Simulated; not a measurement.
# The vacancy V_Y in YF3 (Pnma) at charge 0, part 3 of 3

How does the lattice of YF3 (Pnma) respond to V_Y at charge 0, and which states lie at the filling edge? The model is a cell of 64 host atoms with 1 Y taken out.

Plane-wave PAW DFT, PBEsol; relaxation and single points of a defect supercell.

So far. Step 2 (Relaxing the atoms, PBEsol): After 100 cycles the residual stands at 0.022, against 0.075 at cycle 51 and a least value of 0.0022. The cap of 100 cycles in the input ended the loop.

## Step 4: Single point

Level of this step: plane-wave PAW DFT, PBEsol; single point of a neutral defect supercell on the structure relaxed with PBEsol.

Defect states can disperse in a cell of this size, so the energy is taken again at a 2×2×2 shifted mesh, on the relaxed structure. This run also reports how far each state near the gap is spread, and the spin density at the nuclei.

The sampling is now a 2×2×2 shifted mesh.

Input file q0_M3.point/input.yaml:

```yaml
crystal:
  checkpoint: "../q0_M3.relax_smeared.run"
  host: checkpoint
basis:
  ecutwfc: 420
  xc_grid: 2
hamiltonian:
  xc: pbesol
kpoints:
  mp_grid: { grid: [2, 2, 2], shift: [0.5, 0.5, 0.5] }
magnetization:
  spin_polarized: true
  initial_magnetization: 3
  spin_locking: { lock_magnetization: hard }
scf:
  occupations: { method: fermi_dirac, width: 0.01 }
  max_iter: 100
output:
  forces: true
  eigenvalues: true
  charged_corrections:
    epsilon: [2.82, 2.74, 2.68]
    static_epsilon: [10.04, 9.91, 15.72]
    defect_position: [0.559549, 0.690451, 0.719327]
  eigenstates: { localisation: true }
  populations: true
  efg: {}
checkpoint:
  read: "../q0_M3.relax_smeared.run"
  write: "../q0_M3.point.run"
  compress: false
  write_wavefunctions: false
  write_every: 100000
```

The run is started by

```bash
$ dft run input.yaml --threads 8 --pin off --max-ram 14131MiB --backend cpu --events-out ev --progress --plain --runs-dir out
```

Numbers of over 12 decimals in the logs are rounded to 6 here.

The program printed:

```text
[...]
crystal.checkpoint: the structure is that of <dir>, a `relax` run, at its step 12: its result, under pbesol at a charge of 0 e; 63 atoms read, 0 with a starting moment; crystal.structure_sha256 for this input is
Y: output.efg is read without spin–orbit coupling, which moves field gradients at and beside such atoms by some per cent and up to a factor of two; PAW files take it under magnetization.noncollinear and magnetization.spin_orbit
[...]
Crystal: 63 atoms, lattice volume = 756.720 Å³
Basis set: ecut = 420 eV, 14795 PW (Γ), exchange–correlation on 128×128×120 points (8 copies of the dense FFT grid, shifted against one another)
Bands: 315, of which v1, the nominal top of the filled ones, is band 251 counted from 1 (250 counted from 0)
Symmetry: 1 space group operations
[...]
k-points: 4 of 8 (time reversal used)
[...]
Starting moments: Σ|m| = 3 μB on 63 of 63 sites; this step starts from the density that it was given
[...]
SCF iter   1: F=—  HF=-95459.412024 eV  |F-HF|=—  |Δ(HF+E_count)|=         —  Δρ=1.44e-3 (↑1.08e-5 ↓1.44e-3)  dr2=9.66e-3  dr2_m=3.62e-3  M=3.000 μB ∫|m|=3.227 μB  β_m=0.30  ethr=2.01e-6  ⟨swp⟩=4.0  Hψ=15711  notcnv=0
[...]
spin=Collinear: Kerker preconditioning applied to the charge; magnetization (m = ρ↑ − ρ↓) channel mixes plain (no charge-response kernel on spin).
SCF iter   2: F=—  HF=-95459.412861 eV  |F-HF|=—  |Δ(HF+E_count)|=   8.38e-4  Δρ=2.48e-3 (↑1.50e-4 ↓2.48e-3)  dr2=4.18e-2  dr2_m=1.00e-2  M=3.000 μB ∫|m|=3.228 μB  β_m=0.15  ethr=1.93e-6  ⟨swp⟩=2.0  Hψ=2780  notcnv=0  recentre
[...]
SCF iter  20: F=-95459.413130 eV  HF=-95459.413130 eV  |F-HF|=2.04e-8  |Δ(HF+E_count)|=   2.05e-9  Δρ=1.49e-6 (↑4.77e-7 ↓1.49e-6)  dr2=3.26e-8  dr2_m=3.88e-9  M=3.000 μB ∫|m|=3.227 μB  ethr=2.00e-11  ⟨swp⟩=2.8  Hψ=5644  notcnv=0
SCF 1 converged in 20 iterations: F = -95459.413130 eV  dr2 = 3.26e-8
[...]
SCF converged after 20 iterations
Stability checked in part: among states of this total moment the steps that led to this state did not find it unstable. No probe was made; neither looks for a lower state of another moment (fixed_total_moment; see scf.lower_state_search)
Magnetization: 3.0000 μB (252.0000 up, 249.0000 down)
Absolute magnetization: 3.2286 μB (∫|ρ↑−ρ↓|, with the PAW one-centre terms)
[...]
Per-site moments (μB) at R_I (Å): [(-0.00185362, 0.931599), (-0.00185109, 0.931918), (-7.200860208738382e-5, 0.937669), [... 60 left out ...]
Free energy (F): -95459.413130 eV
[...]
Internal energy: -95459.402205 eV  (E = F + TS)
E sigma→0 (E₀):  -95459.407668 eV
Entropy (-TS):   -0.010925 eV (-0.173 meV/atom)
Fermi energy:    5.072471 (↑ 8.859881, ↓ 5.072471) eV
[...]
--- Forces (eV/Å), atoms counted from 1 ---
  atom   1  Y     -0.01932476     0.00697137    -0.00338257
  atom   2  Y      0.01036521     0.00180660     0.00997755
  [... 19 atoms left out ...]
  atom  22  F      0.00342249     0.00136429    -0.00086802
  [... 15 atoms left out ...]
  atom  38  Y      0.00187373    -0.00823702    -0.00285289
  [... 2 atoms left out ...]
  atom  41  F      0.00430599    -0.01567500    -0.01021700
  [... 2 atoms left out ...]
  atom  44  F     -0.00582583     0.00433036    -0.00073499
  [... 1 atom left out ...]
  atom  46  F     -0.00260322     0.00003786    -0.00145956
  [... 1 atom left out ...]
  atom  48  F      0.00038100    -0.00337798     0.00275501
  [... 4 atoms left out ...]
  atom  53  F     -0.00904026     0.01370898     0.00877167
  [... 3 atoms left out ...]
  atom  57  F     -0.00023716    -0.00894006    -0.00257816
  [... 3 atoms left out ...]
  atom  61  F     -0.00352207     0.00125590    -0.01901571
  [... 1 atom left out ...]
  atom  63  F      0.02182817     0.01141237     0.01299686
  max |Σ_I F_I| component: 3.14e-5 eV/Å
--- PAW observables at the nuclei: V_zz in 10²¹ V/m², potentials from the cell's mean, atoms counted from 1 ---
  [... 42 lines on atoms farther from the defect left out ...]
  atom  22  F  V_zz =    -5.382067   η = 0.7193   by run symmetry: allowed
            electrostatic potential = -739.556621 V   contact ρ = 3109.985411 e/Å³   contact ρ_s (e/Å³): all electrons +0.027632, valence +0.236623
  [... 30 lines on atoms farther from the defect left out ...]
  atom  38  Y  V_zz =    -8.295708   η = 0.1596   by run symmetry: allowed
[...]
atom  41  F  V_zz =    -4.705808   η = 0.4240   by run symmetry: allowed
[...]
atom  44  F  V_zz =   +22.773918   η = 0.2327   by run symmetry: allowed
[...]
atom  46  F  V_zz =   +20.743124   η = 0.2223   by run symmetry: allowed
[...]
atom  48  F  V_zz =    +5.692488   η = 0.1273   by run symmetry: allowed
[...]
atom  53  F  V_zz =    +4.639622   η = 0.7150   by run symmetry: allowed
[...]
atom  57  F  V_zz =    -4.928325   η = 0.5350   by run symmetry: allowed
[...]
atom  61  F  V_zz =   +22.789991   η = 0.2334   by run symmetry: allowed
[...]
atom  63  F  V_zz =   +20.747124   η = 0.2096   by run symmetry: allowed
[...]
--- Band table (eV; the first three rows and the last of 8) ---
[...]
[... further k-points left out ...]
--- Löwdin populations: 63 sites ---
  site symbol       q [e]    m [muB]
     0      Y      9.6357    -0.0079
     1      Y      9.6357    -0.0079
  [... 19 atoms left out ...]
    21      F      7.3680     0.1234
  [... 15 atoms left out ...]
    37      Y      9.6231    -0.0080
  [... 2 atoms left out ...]
    40      F      7.3566     0.1454
  [... 2 atoms left out ...]
    43      F      7.2175     0.4727
  [... 1 atom left out ...]
    45      F      7.2391     0.4235
  [... 1 atom left out ...]
    47      F      7.4073     0.0060
  [... 4 atoms left out ...]
    52      F      7.3649     0.1904
  [... 3 atoms left out ...]
    56      F      7.3556     0.1431
  [... 3 atoms left out ...]
    60      F      7.2176     0.4725
  [... 1 atom left out ...]
    62      F      7.2397     0.4258
  spilling = 0.002606 (of n_electrons = 501.000000)
```

Elapsed: 2.1 min, on 8 threads of Arm Neoverse V1, shared host; peak memory 7.8 GiB; 16 min of CPU time.

Under PBEsol at a 2×2×2 shifted mesh the largest force component on this structure is 0.03 eV/Å.

From eigenstates.tsv, first k-point; energies on the run's zero. The participation number counts the atoms that a state is spread over, of 63; bands count from 0.

```
spin  band  energy (eV)  occupation  participation  largest share on  share
down   243        4.866        1.00           21.2               F18   0.13
down   244        4.889        1.00           24.4               F53   0.10
down   245        4.924        1.00           14.3               F48   0.19
down   246        4.936        1.00           12.5               F53   0.20
down   247        5.034        0.98            8.0               F41   0.25
down   248        5.052        0.89            8.6               F53   0.20
down   249        5.090        0.14           10.1               F53   0.18
down   250        5.553        0.00            4.2               F44   0.35
down   251        5.574        0.00            4.0               F61   0.36
down   252       12.824        0.00            6.9                Y7   0.36
down   253       12.918        0.00           19.5                Y1   0.13
  up   246        4.806        1.00           20.9               F54   0.13
  up   247        4.820        1.00           24.5               F41   0.09
  up   248        4.847        1.00           22.0               F48   0.10
  up   249        4.854        1.00           19.2               F48   0.10
  up   250        4.885        1.00           20.6               F41   0.11
  up   251        4.903        1.00           15.4               F21   0.14
  up   252       12.818        0.00            7.0                Y7   0.36
  up   253       12.912        0.00           19.4                Y1   0.13
  up   254       13.019        0.00           18.4                Y2   0.15
  up   255       13.045        0.00           25.0                Y6   0.10
  up   256       13.111        0.00           23.4               Y34   0.11
```

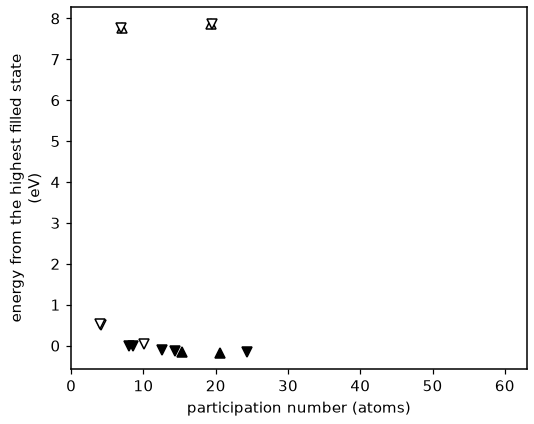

States next to the filling edge at the first k-point: energy against spread. Filled marks are occupied, open marks empty; triangles up and down are the spins.

Löwdin populations of the atoms near the centre, and their excess over far atoms of the same element, which can also hold differences between inequivalent host sites (the log counts sites from 0):

```
atom  distance from the centre (Å)  electrons  excess
 F44                          2.15      7.217  -0.204
 F61                          2.15      7.218  -0.204
 F63                          2.20      7.240  -0.182
 F46                          2.21      7.239  -0.182
 F41                          2.42      7.357  -0.065
 F57                          2.44      7.356  -0.066
 F53                          2.47      7.365  -0.056
 F48                          2.54      7.407  -0.014
```

The largest moments in the atoms' spheres: F44 0.45, F61 0.45, F63 0.41, F46 0.40, F53 0.18, F41 0.14 μB.

Contact couplings A = (2/3) μ0 ge μB gN μN ρs / (2S h), for each element's most abundant magnetic isotope:

```
atom  isotope  distance from the centre (Å)  contact spin density (e/Å³)  A (MHz)
 F63      19F                          2.20                        0.529    110.0
 F46      19F                          2.21                        0.519    107.8
 F61      19F                          2.15                        0.476     98.8
 F44      19F                          2.15                        0.469     97.5
 F20      19F                          4.33                       0.0360      7.5
 F19      19F                          4.34                       0.0348      7.2
 F53      19F                          2.47                       0.0318      6.6
 F26      19F                          4.72                       0.0308      6.4
 F17      19F                          3.80                       0.0306      6.4
 F41      19F                          2.42                       0.0295      6.1
```

## Step 5: What came out

```json
{"charge": "0", "total moment": "3.00 μB, locked in the input", "energy gained in the first finished relaxation of this state as set up": "1.16 eV, from the randomly displaced start", "largest displacement from the ideal sites": "0.52 Å", "atoms nearest to the centre": "F 2.15, F 2.15, F 2.20, F 2.21, F 2.42, F 2.44, F 2.47 Å", "states at the filling edge": "filled in part", "largest moment in an atom's sphere": "0.45 μB on F44; 2 others come within a tenth of that"}
```

In words: At charge 0 the cell relaxes by 1.16 eV from its start (a figure that depends in part on that start) in its first finished relaxation; after the last one (PBEsol) atoms stand up to 0.52 Å from the ideal sites. place-levels (PBEsol) holds charge 0 at 3 μB (lowest) and 1 μB (0.01 eV over the lowest), and puts (+1/0) at -0.01 eV (with band filling) and (0/−1) at 0.41 eV above the valence top, with a gap of 7.89 eV. The energy fell by 1.161 eV from the randomly displaced start; against the sites as typed, F17 ends farthest off, by 0.52 Å, once the mean shift is taken out. Under PBEsol at a 2×2×2 shifted mesh, some levels at the filling edge are filled in part, under a smearing of 0.01 eV. Fixed occupations did not converge here, and a width of 0.01 eV did. Limits: the images are only 8.7 Å apart; PBEsol makes the gap too small and tends to spread out bound carriers.

[Logs are printed without paths, hosts, clocks, repeated set-up lines and the standing remarks that a program may print on its own settings, such as how far it seeks lower states.]

[Hosts, paths, dates, database ids (printed as entryN), source tags and the programs' standing remarks are cut or masked in the printed files.]

[A defect's name tells the site on which it was built; relaxed atoms can leave that site.]

[For some hosts the program warned that the k-mesh of the response run may be too coarse for force constants and the static dielectric constant; such warnings are not shown here.]
